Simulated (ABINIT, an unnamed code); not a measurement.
# A GW run on Cs2GeF6 (Fm-3m) in ABINIT, with inputs changed

Aim: change inputs of a GW run on Cs2GeF6 (Fm-3m) and see what moves.

Calculated with ABINIT 10.8.3; LDA and many-body steps on it, plane waves.

The database entry behind the starting cell is an old determination (1927), so it need not match the best structure at ambient conditions.

## (1) Set-up

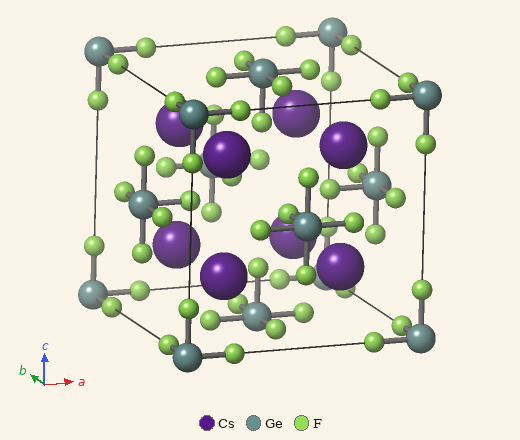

Start, viewed slightly off an axis; caesium purple, germanium teal, fluorine green. This picture shows the conventional cell, with its axes. Some periodic images of atoms are drawn too.

The cell and positions come from the Crystallography Open Database and are kept as given unless a step says otherwise. Spin-orbit coupling is left out unless a step names it.

## (2) Screening, 2×2×2 mesh, 145 bands, screening to 141.5 eV

This step: ABINIT 10.8.3; RPA screening on LDA, plane waves, norm-conserving pseudopotentials.

The RPA dielectric matrix is built and inverted for each q.

File run.abi:

```
acell 3*1.0 Angstrom
rprim 
  0.000000000000 4.495000000000 4.495000000000
  4.495000000000 0.000000000000 4.495000000000
  4.495000000000 4.495000000000 0.000000000000
ntypat 3
znucl 55 32 9
natom 9
typat 1 1 2 3 3 3 3 3 3
xred 
  0.250000000000 0.250000000000 0.250000000000
  0.750000000000 0.750000000000 0.750000000000
  0.000000000000 0.000000000000 0.000000000000
  0.800000000000 0.200000000000 0.200000000000
  0.200000000000 0.800000000000 0.200000000000
  0.200000000000 0.800000000000 0.800000000000
  0.800000000000 0.200000000000 0.800000000000
  0.200000000000 0.200000000000 0.800000000000
  0.800000000000 0.800000000000 0.200000000000
pp_dirpath "pseudos"
pseudos "Cs.upf, Ge.upf, F.upf"
ecut 56
ngkpt 2 2 2
nshiftk 1
shiftk 0 0 0
kptopt 1
chksymbreak 0
istwfk *1
occopt 1
irdwfk 1
optdriver 3
nband 145
ecuteps 5.2
inclvkb 2
awtr 1
symchi 1
indata_prefix "in"
outdata_prefix "out"
tmpdata_prefix "tmp"
```

On the command line:

```sh
$ OMP_NUM_THREADS=1 mpirun -n 8 abinit run.abi > log
```

The program printed:

```text
.Version 10.8.3 of ABINIT. v10.8.2 released Aug 2026.

 Symmetries : space group Fm -3 m (#225); Bravais cF (face-center cubic)
[... echo of the input left out ...]
== DATASET  1 ==================================================================
-   mpi_nproc: 8, omp_nthreads: 1 (-1 if OMP is not activated)

--- !DatasetInfo
iteration_state: {dtset: 1, }
dimensions: {natom: 9, nkpt: 3, mband: 145, nsppol: 1, nspinor: 1, nspden: 1, mpw: 24628, }
cutoff_energies: {ecut:  56.0, pawecutdg:  -1.0, }
electrons: {nelect:   8.20000000E+01, charge:   0.00000000E+00, occopt:   1.00000000E+00, tsmear:   1.00000000E-02, }

 SCREENING: Calculation of the susceptibility and dielectric matrices

 Based on a program developped by R.W. Godby, V. Olevano, G. Onida, and L. Reining.
 Incorporated in ABINIT by V. Olevano, G.-M. Rignanese, and M. Torrent.
.Using double precision arithmetic ; gwpc =  8

[... cell and pseudopotentials left out ...]
--------------------------------------------------------------------------------

 ==== K-mesh for the wavefunctions ====
 Number of points in the irreducible wedge :     3
[... list of points left out ...]
 Together with 48 symmetry operations and time-reversal symmetry
 yields     8 points in the full Brillouin Zone.

 ==== Q-mesh for the screening function ====
 Number of points in the irreducible wedge :     3
[... list of points left out ...]
 Together with 48 symmetry operations and time-reversal symmetry
 yields     8 points in the full Brillouin Zone.

 setmesh: FFT mesh size selected  =    54x   54x   54
          total number of points  =       157464

 vcoul_init : cutoff-mode = AUXILIARY_FUNCTION
 q-points for optical limit:   1
     1)      0.000010    0.000020    0.000030

- screening: taking advantage of time-reversal symmetry
- Maximum band index for partially occupied states nbvw = 41
- Remaining bands to be divided among processors   nbcw = 104
- Number of bands treated by each node ~13

 Number of electrons calculated from density =   82.0000; Expected =   82.0000
 average of density, n =  0.066896
 r_s =    1.5282
 omega_plasma =   24.9491 [eV]

 calculating chi0 at frequencies [eV] :
  1    0.000000E+00    0.000000E+00
  2    0.000000E+00    2.494909E+01

--------------------------------------------------------------------------------
  q-point number  1        q = ( 0.000000, 0.000000, 0.000000) [r.l.u.]
--------------------------------------------------------------------------------
[... chi0 elements left out ...]
 For q-point:  0.000010 0.000020 0.000030
  dielectric constant =   2.0121
  dielectric constant without local fields =   2.2979

  Average fulfillment of the sum rule on Im[epsilon] for q-point    1 :     33.15  [%]
[... wings left out ...]
  q-point number  2        q = ( 0.500000, 0.000000, 0.000000) [r.l.u.]
--------------------------------------------------------------------------------
[... chi0 elements left out ...]
  Average fulfillment of the sum rule on Im[epsilon] for q-point    2 :     37.98  [%]

 [... 1 further q-points ...]
```

Run time: 1.8 min. Hardware: 8 MPI ranks of Intel Xeon Platinum 8375C at 2.90GHz (Ice Lake), shared host; peak memory 8.6 GiB.

Numbers from this step:

```yaml
eps_infinity_with_local_fields_on_this_mesh_along_the_program_s_q_direction: 2.012
the_same_without_local_fields: 2.298
plasma_frequency: 24.95 eV
plane_waves_in_the_screening_matrix: 725
```

Local fields lower ε∞ by 12 %. On a Γ-centred mesh this coarse the value itself is usually too large, while a short band sum pulls it down.

## (3) Base

The self-energy is evaluated for the states that the input lists, and the levels follow from it, in one-shot runs by the linearised quasiparticle equation.

This step: G0W0 on LDA, plane waves, norm-conserving pseudopotentials.

Edit run.abi of step 2 so:

```diff
@@ -30,8 +30,15 @@
 irdwfk 1
-optdriver 3
+optdriver 4
 nband 145
+gwcalctyp 0
+ecutsigx 56
+symsigma 1
+nkptgw 1
+kptgw 
+  0.0000000000 0.0000000000 0.0000000000
+bdgw 
+  39 44
 ecuteps 5.2
-inclvkb 2
-awtr 1
-symchi 1
+irdscr 1
+ppmodel 1
 indata_prefix "in"
```

The program printed:

```text
.Version 10.8.3 of ABINIT. v10.8.2 released Aug 2026.

 Symmetries : space group Fm -3 m (#225); Bravais cF (face-center cubic)
[... echo of the input left out ...]
== DATASET  1 ==================================================================
-   mpi_nproc: 8, omp_nthreads: 1 (-1 if OMP is not activated)

--- !DatasetInfo
iteration_state: {dtset: 1, }
dimensions: {natom: 9, nkpt: 3, mband: 145, nsppol: 1, nspinor: 1, nspden: 1, mpw: 24628, }
cutoff_energies: {ecut:  56.0, pawecutdg:  -1.0, }
electrons: {nelect:   8.20000000E+01, charge:   0.00000000E+00, occopt:   1.00000000E+00, tsmear:   1.00000000E-02, }

 SIGMA: Calculation of the GW corrections

 Based on a program developped by R.W. Godby, V. Olevano, G. Onida, and L. Reining.
 Incorporated in ABINIT by V. Olevano, G.-M. Rignanese, and M. Torrent.
.Using double precision arithmetic ; gwpc =  8

[... cell and pseudopotentials left out ...]
--------------------------------------------------------------------------------

 ==== K-mesh for the wavefunctions ====
 Number of points in the irreducible wedge :     3
[... list of points left out ...]
 Together with 48 symmetry operations and time-reversal symmetry
 yields     8 points in the full Brillouin Zone.

 ==== Q-mesh for screening function ====
 Number of points in the irreducible wedge :     3
[... list of points left out ...]
 Together with 48 symmetry operations and time-reversal symmetry
 yields     8 points in the full Brillouin Zone.

 vcoul_init : cutoff-mode = AUXILIARY_FUNCTION
 q-points for optical limit:   1
     1)      0.000010    0.000020    0.000030
 setmesh: FFT mesh size selected  =    81x   81x   81
          total number of points  =       531441

 Number of electrons calculated from density =   82.0000; Expected =   82.0000
 average of density, n =  0.066896
 r_s =    1.5282
 omega_plasma =   24.9491 [eV]

 === KS Band Gaps ===
  >>>> For spin  1
   Minimum direct gap =   6.3124 [eV], located at k-point      :   0.0000  0.0000  0.0000
   Fundamental gap    =   6.3124 [eV], Top of valence bands at :   0.0000  0.0000  0.0000
                                       Bottom of conduction at :   0.0000  0.0000  0.0000
 SIGMA fundamental parameters:
 PLASMON POLE MODEL  1
 number of plane-waves for SigmaX                24357
 number of plane-waves for SigmaC and W            725
 number of plane-waves for wavefunctions         24357
 number of bands                                   145
 number of independent spin polarizations            1
 number of spinorial components                      1
 number of k-points in IBZ                           3
 number of q-points in IBZ                           3
 number of symmetry operations                      48
 number of k-points in BZ                            8
 number of q-points in BZ                            8
 number of frequencies for dSigma/dE                 9
 frequency step for dSigma/dE [eV]                0.25
 number of omega for Sigma on real axis              0
 max omega for Sigma on real axis  [eV]           0.00
 zcut for avoiding poles [eV]                     0.10

 EPSILON^-1 parameters (SCR file):
 dimension of the eps^-1 matrix on file            725
 dimension of the eps^-1 matrix used               725
 number of plane-waves for wavefunctions         24357
 number of bands                                   145
 number of q-points in IBZ                           3
 number of frequencies                               2
 number of real frequencies                          1
 number of imag frequencies                          1

 matrix elements of self-energy operator (all in [eV])

 Perturbative Calculation

--- !SelfEnergy_ee
iteration_state: {dtset: 1, }
kpoint     : [   0.000,    0.000,    0.000, ]
spin       : 1
KS_gap     :    6.312
QP_gap     :   10.511
Delta_QP_KS:    4.199
data: !SigmaeeData |
     Band     E0 <VxcDFT>   SigX SigC(E0)      Z dSigC/dE  Sig(E)    E-E0       E
       39  -1.490 -22.553 -30.168   5.391   0.805  -0.241 -24.344  -1.791  -3.281
       40  -1.490 -22.553 -30.168   5.391   0.805  -0.241 -24.344  -1.791  -3.281
       41  -1.490 -22.553 -30.168   5.391   0.805  -0.241 -24.344  -1.791  -3.281
       42   4.822 -12.263  -7.488  -2.063   0.888  -0.126  -9.855   2.408   7.230
       43   7.199  -8.399  -3.707  -2.360   0.895  -0.118  -6.313   2.087   9.286
       44   7.199  -8.399  -3.707  -2.360   0.895  -0.118  -6.313   2.087   9.286

== END DATASET(S) ==============================================================
================================================================================

 -outvars: echo values of variables after computation  --------
           etotal      0.0000000000E+00
            nband         145
             nkpt           3
          spgroup         225
 [... the other variables as echoed above ...]

 Calculation completed.
```

It took 21 s on 8 MPI ranks; peak memory 4.9 GiB; 2.8 min of CPU time.

This step gave:

```
G0W0 gap on the points computed              : 10.51 eV
starting gap on the mesh                     : 6.312 eV
k of the valence top                         : 0, 0, 0
k of the conduction bottom                   : 0, 0, 0
Z at the valence top                         : 0.805
Z at the conduction bottom                   : 0.888
least direct G0W0 gap on the computed points : 10.51 eV
```

The gap on the mesh goes from 6.31 eV to 10.51 eV, a correction of +4.20 eV.

## (4) Smaller part of the screening matrix

Edit run.abi of step 3 so:

```diff
@@ -40,3 +40,3 @@
   39 44
-ecuteps 5.2
+ecuteps 2.6
 irdscr 1
```

The program printed:

```text
.Version 10.8.3 of ABINIT. v10.8.2 released Aug 2026.

 Symmetries : space group Fm -3 m (#225); Bravais cF (face-center cubic)
[... echo of the input left out ...]
== DATASET  1 ==================================================================
-   mpi_nproc: 8, omp_nthreads: 1 (-1 if OMP is not activated)

--- !DatasetInfo
iteration_state: {dtset: 1, }
dimensions: {natom: 9, nkpt: 3, mband: 145, nsppol: 1, nspinor: 1, nspden: 1, mpw: 24628, }
cutoff_energies: {ecut:  56.0, pawecutdg:  -1.0, }
electrons: {nelect:   8.20000000E+01, charge:   0.00000000E+00, occopt:   1.00000000E+00, tsmear:   1.00000000E-02, }

 SIGMA: Calculation of the GW corrections

 Based on a program developped by R.W. Godby, V. Olevano, G. Onida, and L. Reining.
 Incorporated in ABINIT by V. Olevano, G.-M. Rignanese, and M. Torrent.
.Using double precision arithmetic ; gwpc =  8

[... cell and pseudopotentials left out ...]
--------------------------------------------------------------------------------

 ==== K-mesh for the wavefunctions ====
 Number of points in the irreducible wedge :     3
[... list of points left out ...]
 Together with 48 symmetry operations and time-reversal symmetry
 yields     8 points in the full Brillouin Zone.

 ==== Q-mesh for screening function ====
 Number of points in the irreducible wedge :     3
[... list of points left out ...]
 Together with 48 symmetry operations and time-reversal symmetry
 yields     8 points in the full Brillouin Zone.

 vcoul_init : cutoff-mode = AUXILIARY_FUNCTION
 q-points for optical limit:   1
     1)      0.000010    0.000020    0.000030
 setmesh: FFT mesh size selected  =    81x   81x   81
          total number of points  =       531441

 Number of electrons calculated from density =   82.0000; Expected =   82.0000
[...]
number of k-points in BZ                            8
 number of q-points in BZ                            8
 number of frequencies for dSigma/dE                 9
 frequency step for dSigma/dE [eV]                0.25
 number of omega for Sigma on real axis              0
 max omega for Sigma on real axis  [eV]           0.00
 zcut for avoiding poles [eV]                     0.10

 EPSILON^-1 parameters (SCR file):
 dimension of the eps^-1 matrix on file            725
 dimension of the eps^-1 matrix used               259
 number of plane-waves for wavefunctions         24357
 number of bands                                   145
 number of q-points in IBZ                           3
 number of frequencies                               2
 number of real frequencies                          1
 number of imag frequencies                          1

 matrix elements of self-energy operator (all in [eV])

 Perturbative Calculation

--- !SelfEnergy_ee
iteration_state: {dtset: 1, }
kpoint     : [   0.000,    0.000,    0.000, ]
spin       : 1
KS_gap     :    6.312
QP_gap     :   10.953
Delta_QP_KS:    4.641
data: !SigmaeeData |
     Band     E0 <VxcDFT>   SigX SigC(E0)      Z dSigC/dE  Sig(E)    E-E0       E
       39  -1.490 -22.553 -30.168   4.782   0.824  -0.214 -24.886  -2.333  -3.823
       40  -1.490 -22.553 -30.168   4.782   0.824  -0.214 -24.886  -2.333  -3.823
       41  -1.490 -22.553 -30.168   4.782   0.824  -0.214 -24.886  -2.333  -3.823
       42   4.822 -12.263  -7.488  -2.191   0.893  -0.120  -9.955   2.308   7.130
       43   7.199  -8.399  -3.707  -2.377   0.896  -0.116  -6.325   2.074   9.274
       44   7.199  -8.399  -3.707  -2.377   0.896  -0.116  -6.325   2.074   9.274

== END DATASET(S) ==============================================================
================================================================================

 -outvars: echo values of variables after computation  --------
           etotal      0.0000000000E+00
            nband         145
             nkpt           3
          spgroup         225
 [... the other variables as echoed above ...]

 Calculation completed.
```

The job ended after 16 s (8 MPI ranks; peak memory 4.5 GiB).

This step gave:

```yaml
g0w0_gap_on_the_points_computed: 10.95 eV
starting_gap_on_the_mesh: 6.312 eV
k_of_the_valence_top: 0, 0, 0
k_of_the_conduction_bottom: 0, 0, 0
z_at_the_valence_top: 0.824
z_at_the_conduction_bottom: 0.893
least_direct_g0w0_gap_on_the_computed_points: 10.95 eV
```

## (5) Side by side

Times are wall times on 8 MPI ranks of Intel Xeon Platinum 8375C at 2.90GHz (Ice Lake), shared host, good to a factor of about two. A run's time includes the screening step that it read.

```
                                 run   mesh  bands  screening cutoff (eV)  DFT gap (eV)  gap on the mesh (eV)  direct (eV)  ε∞ used     time
                                base  2×2×2    145                  141.5         6.312                10.511       10.511     2.01  2.1 min
smaller part of the screening matrix  2×2×2    145                   70.7         6.312                10.953       10.953     2.01  2.1 min
```

## (6) Outcome

```yaml
base: 10.511 eV
smaller_part_of_the_screening_matrix: 10.953 eV
known_limits: not at the basis limit; no spin-orbit coupling; coarse k mesh
```

**Reading.** Smaller part of the screening matrix: +0.442 eV against base (keys changed: ecuteps). Bands and cutoff are finite, so the gap is not at the basis limit. The miss can reach some tenths of an eV and take either sign; the mesh is an error of its own. In the G0W0 runs levels were corrected at 1 k point alone, so a gap called «on the mesh» is the least over those, and an edge elsewhere would be missed. The 2×2×2 mesh is coarse for this cell, which bears on the long-range parts of exchange and screening. The many-body steps are scalar-relativistic: spin-orbit coupling is not in them.

[Paths, hosts, dates, memory and timing lines, banners, echoed tables and standing remarks are left out of the program output.]

[Logs are printed without paths, hosts, clocks, repeated set-up lines and the standing remarks that a program may print on its own settings, such as how far it seeks lower states.]

[Runs of the session that timed out or met a known fault of the program may be left out.]

[Hosts, paths, dates, database ids (printed as entryN), source tags and the programs' standing remarks are cut or masked in the printed files.]

[G0W0 gaps are taken among the corrected bands and points alone; a level outside them can change the order at an edge.]

[Where the unnamed code stands beside ABINIT at settings called matched, ABINIT's density can come from a denser mesh and the files from another edition; pairs whose starting gaps differed by over 0.03 eV were left out, so agreement reads better than it is.]
